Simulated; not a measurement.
# BN: the best doping with holes

BN (space group Fmm2, No. 42), with a = 2.493 Å, b = 6.516 Å and c = 4.311 Å, at 600 K. Bands from the unnamed code (LDA, 12 × 12 × 12 k-points) were interpolated to a fine mesh. The Boltzmann equation is solved for rigid bands with a constant relaxation time τ.

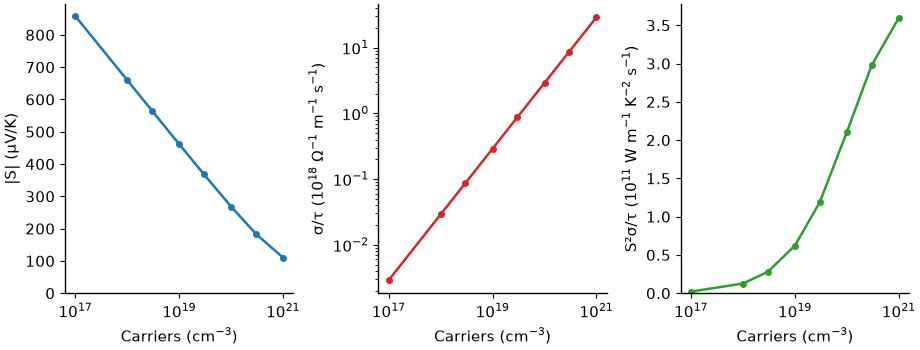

|S| falls with doping while the conductivity rises, so their combination S²σ has a best doping. Here S²σ/τ still rises at 10²¹ cm⁻³, the heaviest doping shown, where |S| is 110 µV/K. To turn this into a power factor one needs τ, which these bands don't give: with τ = 10 fs it would be 36 µW cm⁻¹ K⁻². Dopants may not dissolve in such amounts. BN normally takes another structure (P6₃/mmc).

Unless a measurement is named, the values are calculated.

Measured cost of this study's runs, whether or not they are used above (unnamed code, LDA, BN, 2 atoms, cutoff 420 eV), all on 4 threads of AMD EPYC 7R13 (Zen 3), shared host:

| run | k-mesh | dense mesh | runs | wall time |
| --- | --- | --- | --- | --- |
| SCF | 8×8×8 | – | 1 | 0.57 s |
| relaxation of atoms | 10×10×10 | – | 1 | 1.9 s |
| SCF, dense-mesh levels and bands, from a saved state | 10×10×10 | 12×12×12 | 1 | 2.4 s |
| SCF and states at listed k-points, from a saved state | 10×10×10 | – | 3 | 1.4 to 1.7 s each |
